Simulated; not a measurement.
## K_i (4-fold void) in K2PtC2 (P-3m1): charge-transition levels and formation energies

Aim: at which Fermi levels does K_i (4-fold void) in K2PtC2 (P-3m1) change its charge? The model is a cell of 40 host atoms with 1 K put in.

Main program and level: unnamed code; place-levels on LDA runs: charge-transition levels and formation energies with image-charge correction and potential alignment at the atomic sites.

## (1) Set-up

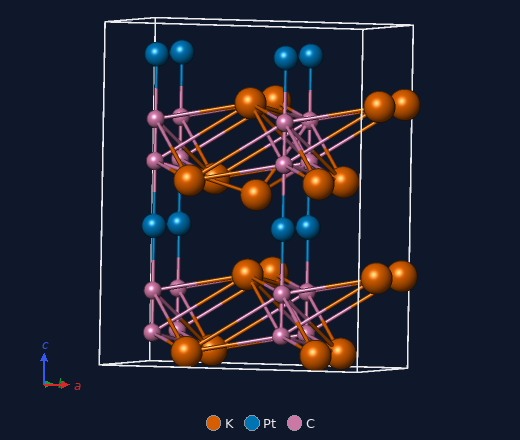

The cell as given, slightly off an axis (potassium orange, platinum blue, carbon pink).

The cell holds 41 atoms: 17 K, 8 Pt and 16 C. Its edges and angles: a = 9.944 Å, b = 9.944 Å, c = 10.318 Å, α = 90.0°, β = 90.0°, γ = 120.0°. It derives from K2PtC2 (space group P-3m1). Nearest the centre at fractional (0.348, 0.240, 0.344): K41 at 0.00 Å, K1 at 2.44 Å, C34 at 2.45 Å, Pt33 at 2.45 Å, K2 at 2.49 Å, K7 at 2.85 Å, K21 at 2.86 Å, C40 at 3.17 Å.

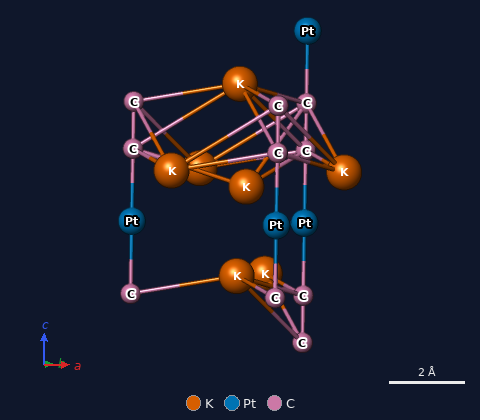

The atoms within 5 Å of the centre.

Coordinates:

```xyz
41
Lattice="9.9444 0.0000 0.0000 -4.9722 8.6121 0.0000 0.0000 0.0000 10.3180" Properties=species:S:1:pos:R:3 pbc="T T T"
K     0.0000    2.8707    3.9983
K     2.4861    1.4353    1.1607
Pt    0.0000    0.0000    2.5795
C     0.0000    0.0000    4.5265
C     0.0000    0.0000    0.6325
K     0.0000    2.8707    9.1573
K     2.4861    1.4353    6.3197
Pt    0.0000    0.0000    7.7385
C     0.0000    0.0000    9.6855
C     0.0000    0.0000    5.7914
K    -2.4861    7.1767    3.9983
K     0.0000    5.7414    1.1607
Pt   -2.4861    4.3060    2.5795
C    -2.4861    4.3060    4.5265
C    -2.4861    4.3060    0.6325
K    -2.4861    7.1767    9.1573
K     0.0000    5.7414    6.3197
Pt   -2.4861    4.3060    7.7385
C    -2.4861    4.3060    9.6855
C    -2.4861    4.3060    5.7914
K     4.9722    2.8707    3.9983
K     7.4583    1.4353    1.1607
Pt    4.9722    0.0000    2.5795
C     4.9722    0.0000    4.5265
C     4.9722    0.0000    0.6325
K     4.9722    2.8707    9.1573
K     7.4583    1.4353    6.3197
Pt    4.9722    0.0000    7.7385
C     4.9722    0.0000    9.6855
C     4.9722    0.0000    5.7914
K     2.4861    7.1767    3.9983
K     4.9722    5.7414    1.1607
Pt    2.4861    4.3060    2.5795
C     2.4861    4.3060    4.5265
C     2.4861    4.3060    0.6325
K     2.4861    7.1767    9.1573
K     4.9722    5.7414    6.3197
Pt    2.4861    4.3060    7.7385
C     2.4861    4.3060    9.6855
C     2.4861    4.3060    5.7914
K     2.2621    2.0673    3.5543
```

Screening for the image-charge correction: ε∞ = (3.57, 3.57, 16.94), ε0 = (5.69, 5.69, 25.27), computed on the host (DFPT, LDA).

The cell's shortest repeat is 9.9 Å.

## (2) The runs of each charge state

A transition level is the Fermi level at which two charge states cost the same, so each charge needs its own total energy, at its own relaxed structure.

Each atom starts 0.05 Å or so off its site in a random direction. Forces are taken at one point at (¼, ¼, ¼). The cell holds 1 electron more than the neutral one, with a uniform background that keeps it neutral on the whole.

One of the inputs; charge, spin and start change from state to state.

qm1.relax/input.yaml

```yaml
crystal:
  lattice:
    - [4.97218275, 3.0e-08, 0.0]
    - [-2.4860914, 4.30603656, 0.0]
    - [0.0, 0.0, 5.15899584]
  atoms:
    - { symbol: K, position: [0.33333333, 0.66666667, 0.77501362] }
    - { symbol: K, position: [0.66666667, 0.33333333, 0.22498638] }
    - { symbol: Pt, position: [0.0, 0.0, 0.5] }
    - { symbol: C, position: [0.0, 0.0, 0.87740809] }
    - { symbol: C, position: [0.0, 0.0, 0.12259191] }
  supercell: [2, 2, 2]
  defects:
    - { interstitial: { symbol: K, position: [0.347501, 0.240046, 0.344472] } }
total_charge: -1
basis:
  ecutwfc: 420
  xc_grid: 2
hamiltonian:
  xc: lda
kpoints:
  mp_grid: { grid: [1, 1, 1], shift: [0.25, 0.25, 0.25] }
scf:
  occupations: { method: fixed }
  max_iter: 100
output:
  forces: true
  charged_corrections: { epsilon: [3.57, 3.57, 16.94], static_epsilon: [5.69, 5.69, 25.27] }
relax:
  f_tol: 0.02
  max_steps: 80
  random_displacement: { amplitude: 0.05, seed: 2981 }
checkpoint:
  write: "../qm1.relax.run"
  compress: false
  write_wavefunctions: true
  write_every: 100000
```

The run is started by

```bash
$ dft run input.yaml --threads 2 --pin off --max-ram 3768MiB --backend cpu --events-out ev --progress --plain --runs-dir out
```

The run of this state that the levels use, under LDA:

qm1.point/input.yaml

```yaml
crystal:
  checkpoint: "../qm1.relax.run"
  host: checkpoint
total_charge: -1
basis:
  ecutwfc: 420
  xc_grid: 2
hamiltonian:
  xc: lda
kpoints:
  mp_grid: { grid: [1, 1, 1], shift: [0.25, 0.25, 0.25] }
scf:
  occupations: { method: fixed }
  max_iter: 100
output:
  forces: true
  eigenvalues: true
  charged_corrections:
    epsilon: [3.57, 3.57, 16.94]
    static_epsilon: [5.69, 5.69, 25.27]
    defect_position: [0.347501, 0.240046, 0.344472]
  eigenstates: { localisation: true }
  populations: true
  band_densities: [{ bands: [v1, v1] }, { bands: [c1, c1] }]
  write_density: true
  write_potential: true
  volumetric_format: npy
checkpoint:
  write: "../qm1.point.run"
  compress: false
  write_wavefunctions: false
  write_every: 100000
```

Relaxations under LDA at one point at (¼, ¼, ¼); times on 2 threads of Arm Neoverse V2, shared host:

| charge | moment (μB) | occupations | outcome | steps | largest displacement against the far atoms (Å) | time |
| --- | --- | --- | --- | --- | --- | --- |
| −1 | 0 | fixed | converged | 9 | 0.71 | 2.3 min |
| 0 | 1 | fixed | converged | 8 | 0.72 | 4.3 min |
| +1 | 0 | fixed | converged | 6 | 0.71 | 88 s |

Single points under LDA at one point at (¼, ¼, ¼); times on 2 threads of Arm Neoverse V2, shared host:

| charge | moment (μB) | occupations | outcome | time |
| --- | --- | --- | --- | --- |
| −1 | 0 | fixed | converged | 35 s |
| 0 | 1 | fixed | converged | 70 s |
| +1 | 0 | fixed | converged | 27 s |

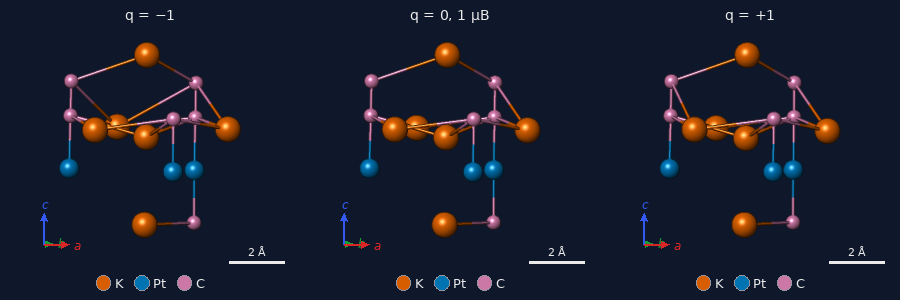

The structures near the centre after relaxation with LDA, by charge.

Distances (Å) from K41 to the nearest atoms after relaxation with LDA:

| charge | moment (μB) | 1. | 2. | 3. | 4. | 5. | 6. |
| --- | --- | --- | --- | --- | --- | --- | --- |
| −1 | 0 | C 2.88 | C 2.93 | C 2.93 | K 3.03 | K 3.03 | K 3.06 |
| 0 | 1 | C 2.90 | C 2.92 | C 2.93 | K 3.04 | K 3.05 | K 3.05 |
| +1 | 0 | C 2.92 | C 2.93 | C 2.93 | K 3.06 | K 3.06 | Pt 3.06 |

## (3) Placing the levels, LDA

A charged cell interacts with its images and the background, and its potential has another zero than the host's. place-levels removes the first by a point-charge model, screened by the static dielectric constant since the ions have relaxed around the charge, and the second by comparing potentials at atoms far from the defect.

The host is a run of the defect-free crystal in the same cutoffs, grids and k-points, so that basis and sampling errors cancel in part in the differences. The host is run in a cell of 5 atoms on a matching mesh. Its band edges are searched through the zone by a band path, so the gap is smaller than, or equal to, that on the mesh. Chemical potentials are energies per atom of K (bcc), run with the same functional and cutoff.

levels.point.yaml

```yaml
host:
  run: host.point.run
states: [qm1.point.run, q0_M1.point.run, qp1.point.run]
geometry_from:
  qm1.point.run: qm1.relax.run
  q0_M1.point.run: q0_M1.relax.run
  qp1.point.run: qp1.relax.run
  host.point.run: host.relax.run
chemical_potentials:
  K:
    energy: -1496.252767
    dataset: <sha256 of the dataset>
```

The run is started by

```bash
$ dft place-levels levels.point.yaml -- --threads 2 --pin off --max-ram 3768MiB
```

Numbers of over 12 decimals in the logs are rounded to 6 here.

Log:

```text
[... repeated set-up lines and file paths are left out, and long positions are rounded to six places ...]
(+1/0) 0.916 eV above the valence edge (+1.530 eV without the band-filling correction), in the conduction band
(0/-1) 0.929 eV above the valence edge (+1.784 eV without the band-filling correction), in the conduction band
formation energy of charge +1: -0.649 eV with the Fermi level at the valence edge
formation energy of charge 0: +0.267 eV with the Fermi level at the valence edge
formation energy of charge -1: +1.197 eV with the Fermi level at the valence edge
  edges by lda, gap 0.896 eV; the host is sampled to repeats of 14.33 Å
  the defect's cells are sampled to repeats of 14.33 Å, like sampling
  charge +1: -127292.5845 eV with its correction of +0.446 eV, at epsilon [5.69, 5.69, 25.27], aligned at sites: +0.2496 eV, mean over 20 atomic sites at or beyond 4.97 Å from the defect at [0.3475, 0.2400, 0.3445], with +0.000000 for the charge's moments and [...]
  charge 0: +0.000 eV for its dipole among its images, +0.000 omitted
  charge -1: -127277.2171 eV with its correction of -0.201 eV, at epsilon [5.69, 5.69, 25.27], aligned at sites: +0.3973 eV, mean over 20 atomic sites at or beyond 4.97 Å from the defect at [0.3475, 0.2400, 0.3445], with +0.000000 for the charge's moments and [...]
  of states[2] (qp1.point.run): how wide its charge is, is not read beside other atoms or cores, and a band state would take no correction. [...]
  of states[1] (q0_M1.point.run): a band-filling correction moves a carrier to the host's band edge, which changes its energy by -0.614 eV; its displacements don't fall off away from the defect: farther atoms stand 0.074 Å off the host's places. [...]
  of states[0] (qm1.point.run): how wide its charge is, is not read beside other atoms or cores, and a band state would take no correction. [...]
```

Run time: 0.14 s. Hardware: 2 threads of Arm Neoverse V2, shared host.

Levels between the charges placed, in eV above the valence top:

|  | gap (eV) | (+1/0) | (0/−1) |
| --- | --- | --- | --- |
| LDA | 0.90 | 0.92 | 0.93 |

Corrections by state:

| charge | moment (μB) | image terms and alignment (eV) | band filling (eV) | ε used | over the lowest of its charge, as the program ranks them, band filling apart (eV) |
| --- | --- | --- | --- | --- | --- |
| +1 | 0.0 | 0.446 | - | principal values (5.69, 5.69, 25.27) | 0.000 |
| 0 | 1.0 | 0.000 | -0.614 | - | 0.000 |
| −1 | 0.0 | -0.201 | -1.469 | principal values (5.69, 5.69, 25.27) | 0.000 |

From the program's caveats on the states, each cut to its opening words:

- charge +1, −1: how wide its charge is, is not read beside other atoms or cores, and a band state would take no correction
- charge +1: its displacements don't fall off away from the defect: farther atoms stand 0.061 Å off the host's places
- charge 0 (1 μB): a band-filling correction moves a carrier to the host's band edge, which changes its energy by -0.614 eV
- charge 0 (1 μB): its displacements don't fall off away from the defect: farther atoms stand 0.074 Å off the host's places
- charge −1: a band-filling correction moves a carrier to the host's band edge, which changes its energy by -1.469 eV
- charge −1: its displacements don't fall off away from the defect: farther atoms stand 0.096 Å off the host's places

Chemical potentials of the elements' reference phases, run alike. Formation energy by charge state (elemental references; gap 0.90 eV):

| charge | at valence top (eV) | at conduction bottom (eV) | correction included (eV) |
| --- | --- | --- | --- |
| +1 | -0.65 | 0.25 | 0.45 |
| 0 | 0.27 | 0.27 | -0.61 |
| −1 | 1.20 | 0.30 | -1.67 |

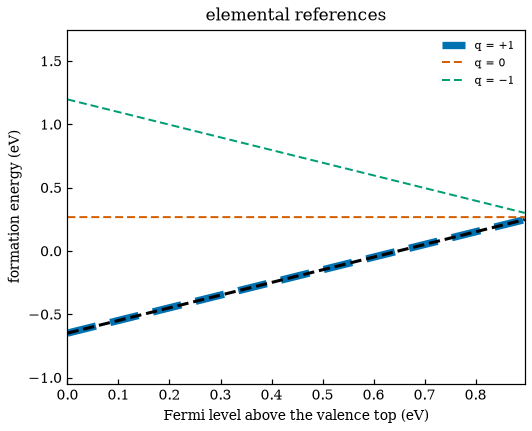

Formation energy against Fermi level; the thick line follows the lowest charge state.

Charge +1 is the lowest state across the whole gap, so no transition level lies in it.

## (4) Results

| Item | Value |
| --- | --- |
| gap of the host | 0.90 eV (LDA) |
| level (plus 1/0) | 0.92 eV above the valence top, past the conduction bottom (1.53 eV above the valence top without the band-filling term) |
| level (0/minus 1) | 0.93 eV above the valence top, past the conduction bottom (1.78 eV above the valence top without the band-filling term) |
| lowest of the charges placed, just above the valence top (0.02 eV) | +1 |
| lowest of the charges placed, just below the conduction bottom (0.02 eV) | +1 |
| lowest formation energy at mid-gap of the charges run, elemental references | -0.20 eV |

Of the charges placed (−1, 0 and +1), +1 is the lowest from 0.02 eV above the valence top to 0.02 eV below the conduction bottom, a gap of 0.90 eV. Charges above +1 were not placed, so these runs say nothing of levels that involve them. States placed: +1 at 0 μB; 0 at 1 μB; −1 at 0 μB. Other spin states or structures, where not listed, weren't placed. The program finds carriers beyond a band edge of the host and adds a band-filling term at charge −1 (-1.47 eV) and 0 (-0.61 eV); steps to such a charge show no bound level, and a defect level inside a band would be read the same way. What this leaves open: one k-point off the zone centre stands for the whole zone; LDA makes the gap too small and tends to spread out bound carriers; spin–orbit coupling, which can matter with heavy atoms, is left out.

[Logs are printed without paths, hosts, clocks, repeated set-up lines and the standing remarks that a program may print on its own settings, such as how far it seeks lower states.]

[Hosts, paths, dates, database ids (printed as entryN), source tags and the programs' standing remarks are cut or masked in the printed files.]

[Where a table of states has a column of steps, it counts the stored structures, which are thinned; the runs took as many ionic steps or more.]

[A defect's name tells the site on which it was built; relaxed atoms can leave that site.]

[For some hosts the program warned that the k-mesh of the response run may be too coarse for force constants and the static dielectric constant; such warnings are not shown here.]
